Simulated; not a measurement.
# CeP2Pd2: the Hubbard U worked by hand

Given the printed responses of CeP2Pd2, obtain U by hand and check it against the program.

Method: PBE, U by linear response; plane waves, U on orthogonalised atomic orbitals unless named otherwise, collinear spin, no spin–orbit coupling.

In doubt: too few empty bands were carried, so the values of those runs are not to be relied on; a part-filled 4f shell, where there is one, can sit in one of many states, so energies may not be the lowest and differences between runs may mislead.

## (1) The structure

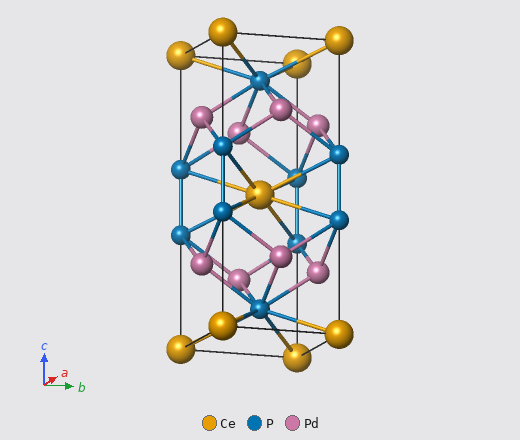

The starting structure, seen from a free direction (cerium orange, phosphorus blue, palladium pink). This picture shows the conventional cell, with its axes. Some periodic images of atoms are drawn too.

The cell comes from a database of computed structures, and need not be the one that the compound takes in experiment.

Open 4f shells have many stationary orbital fillings and no spin–orbit coupling acts here, so energy differences of a few meV can stem from the filling and not from the order.

## (2) The response run

The input, input.yaml:

```yaml
crystal:
  lattice:
    - [-2.06797807, 2.06797807, 5.01595997]
    - [2.06797807, -2.06797807, 5.01595997]
    - [2.06797807, 2.06797807, -5.01595997]
  atoms:
    - { symbol: Ce, position: [0.0, 0.0, 0.0], spin: 1.1 }
    - { symbol: P, position: [0.38855703, 0.38855703, 0.0] }
    - { symbol: P, position: [0.61144297, 0.61144297, 0.0] }
    - { symbol: Pd, position: [0.75, 0.25, 0.5] }
    - { symbol: Pd, position: [0.25, 0.75, 0.5] }
magnetization:
  spin_polarized: true
kpoints:
  mp_grid: { grid: [10, 10, 10] }
hamiltonian:
  xc: pbe
  hubbard:
    sites: [{ species: Ce, l: f, u_eff: linear-response }]
    projectors: ortho-atomic
    lr: { qmesh: [2, 2, 2] }
scf:
  occupations: { method: fermi_dirac, width: 0.1 }
output:
  eigenvalues: true
```

Run with:

```bash
$ dft run input.yaml --threads 4 --pin off --max-ram 8192MiB --backend cpu --events-out ev --progress --plain --runs-dir out
```

Numbers of over 12 decimals in the logs are rounded to 6 here.

The log of the run:

```text
Engine: dft, aarch64-unknown-linux-gnu
Pseudopotentials: kind: paw
Pseudopotential: Ce, paw, valence charge 12, recommended cutoff 420 eV (normal), Ce.paw
Pseudopotential: P, paw, valence charge 5, recommended cutoff 420 eV (normal), P.paw
Pseudopotential: Pd, paw, valence charge 18, recommended cutoff 420 eV (normal), Pd.paw
Functional definition: PBE
  parameter kappa = 0.804
[...]
k-point 1 ↑: bands = [... 25 lower, 13.7945, 14.1884, 14.6125, 15.1776, 15.1812, 16.3582, 18.5044, 18.6731, ... 3 higher]
  k-point 2 ↑: bands = [... 25 lower, 13.4407, 14.4018, 14.4332, 14.7947, 15.3819, 17.5759, 18.6668, 18.9172, ... 3 higher]
  k-point 143 ↓: bands = [... 25 lower, 14.4539, 14.9706, 16.4784, 17.3037, 18.1586, 18.2298, 18.2298, 18.5814, ... 3 higher]
Occupation matrices written to <dir>
[key lines of the parts left out:]
SCF converged after 2 iterations
Magnetization: 0.9859 μB (29.4929 up, 28.5071 down)
Free energy (F): -22036.729733 eV
Fermi energy:    16.201579 eV
```

Run time: 15 min. Hardware: 4 threads of Arm Neoverse V1, shared host; peak memory 3.3 GiB.

The cell holds one Ce shell, so at each wavevector the bare response χ₀ and the screened one χ are single numbers (electrons per eV of shift):

| q (fractions) | weight | χ₀ | χ |
| --- | --- | --- | --- |
| 0 0 0 | 0.125 | -1.095 | -0.1552 |
| 0 0 -0.5 | 0.25 | -4.214 | -0.1615 |
| 0 -0.5 0 | 0.5 | -4.208 | -0.1649 |
| -0.5 -0.5 -0.5 | 0.125 | -4.321 | -0.1593 |

## (3) U from the wavevectors

In the supercell that the mesh stands for, the matrices χ₀ and χ are diagonal in q. The on-site element of χ₀⁻¹ − χ⁻¹ is then the weighted mean of 1/χ₀(q) − 1/χ(q):

| q | 1/χ₀ | 1/χ | difference (eV) | × weight |
| --- | --- | --- | --- | --- |
| 0 0 0 | -0.913 | -6.443 | 5.530 | 0.691 |
| 0 0 -0.5 | -0.237 | -6.192 | 5.955 | 1.489 |
| 0 -0.5 0 | -0.238 | -6.064 | 5.827 | 2.913 |
| -0.5 -0.5 -0.5 | -0.231 | -6.277 | 6.046 | 0.756 |

The sum is U = 5.85 eV.

## (4) Summary of results

```yaml
u_by_hand: 5.85 eV
the_program_s_plain_matrix_element: 5.85 eV
the_u_that_it_reports: 5.89 eV
```

**Reading.** The hand sum gives 5.85 eV against the program's plain element of 5.85 eV; it reports 5.89 eV, after a correction for the finite mesh. The point q = 0 alone, where all images are shifted together, would give 5.53 eV. Inverting the averaged responses instead, 1/⟨χ₀⟩ − 1/⟨χ⟩ = 5.91 eV, leaves out how a shift on one site moves its neighbours. U belongs to the state on which the response was measured and to the projectors (ortho-atomic); the state printed in the log is the closing SCF at the computed U. Open 4f shells have many stationary orbital fillings and no spin–orbit coupling acts here, so energy differences of a few meV can stem from the filling and not from the order.

1 further run of the session is left out of this account and of its counts and ranges: runs hit by known faults of a program or its files, repeats, responses too ill-conditioned to give a U, cells squeezed past sense, harmless faults, or fits whose shells could not be counted again from the structure.

[Logs and program files are shortened in this print: banners, set-up blocks, solver, clock and traceback lines can be left out without a mark of their own.]

[Logs are printed without paths, hosts, clocks, repeated set-up lines and the standing remarks that a program may print on its own settings, such as how far it seeks lower states.]

[Hosts, paths, dates, database ids (printed as entryN), source tags and the programs' standing remarks are cut or masked in the printed files.]

[Where a cell is said to come from a database of computed structures, the database is the Materials Project.]
